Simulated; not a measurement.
# Which axis? Three views of EuBrO

EuBrO in the tetragonal space group P4/nmm, a = 3.912 Å and c = 7.190 Å. This is the relaxed structure, by LDA.

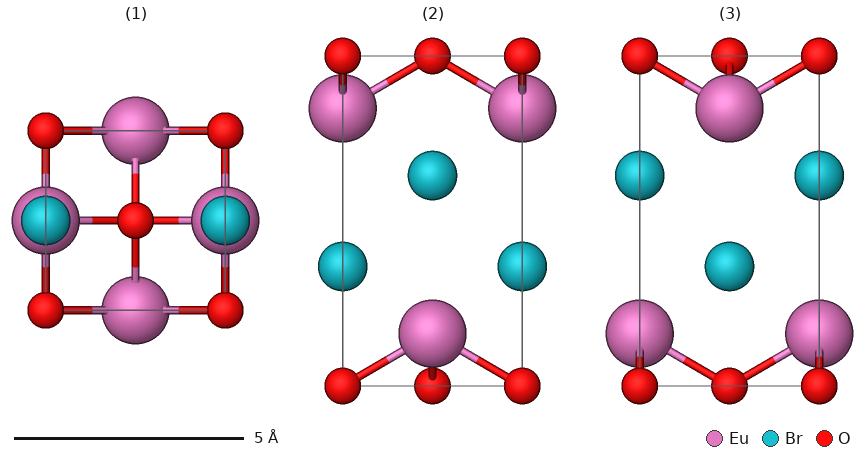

## Read from the plot

1. Which panel looks down c?

## Answers

1. Panel (1). Down c the outline of a tetragonal cell is a square, 3.91 Å on a side. The other two show rectangles of 3.91 by 7.19 Å.

Atoms that lie behind one another merge in such a view: the 18 balls drawn show at 12 places down a, 12 places down b and 9 places down c.

Measured cost: 69 s on 4 threads of Intel Xeon 6975P-C (Granite Rapids), shared host (cell relaxation, LDA, spin-polarised, EuBrO, 6 atoms, k-mesh 8×8×4, cutoff 420 eV).
